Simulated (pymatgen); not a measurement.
# LiMnF₄: powder lines when the lattice is scaled

LiMnF₄ in the orthorhombic space group Imma, a = 6.356 Å, b = 6.652 Å and c = 6.420 Å (computed by DFT). Kinematic patterns for Fe Kα radiation (1.9373 Å), computed for this cell and for copies with all axes scaled by −2.0 % and +2.0 %.

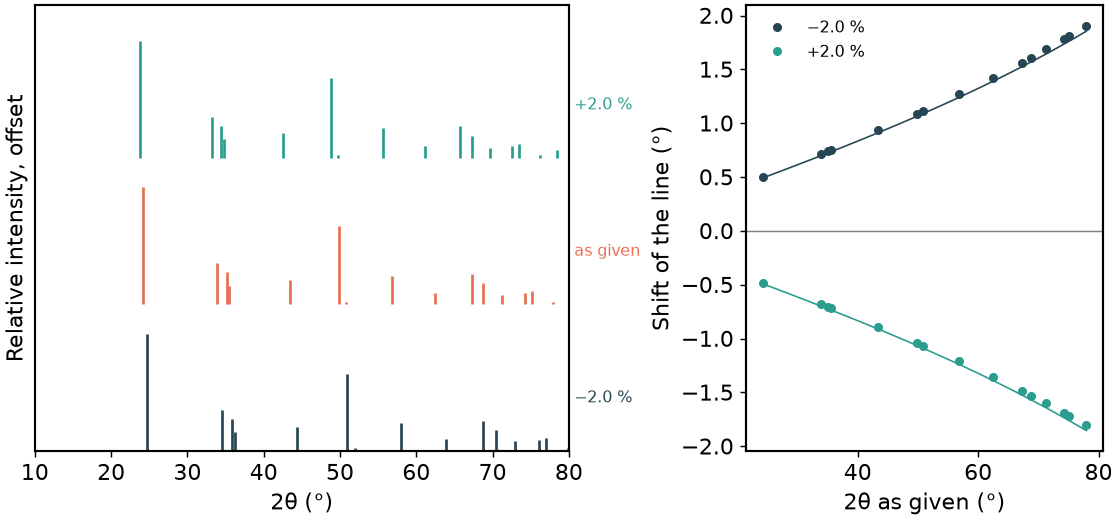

When every axis shrinks by 2.0 %, (011) at 24.21° moves by 0.50° and (033) at 77.97° by 1.91°. Differentiating Bragg's law gives Δ(2θ) = −2 tan θ · Δd/d (the curves on the right), so the same strain shifts lines at high angles most. That's why lattice constants are best taken from them. The structure is taken as given: this run doesn't tell whether it is the form that the compound takes at room conditions.

What the underlying runs cost (pymatgen, X-ray powder pattern, LiMnF4): 3 runs, 2.8 s each, on 1 thread of Arm Neoverse N1, shared host.
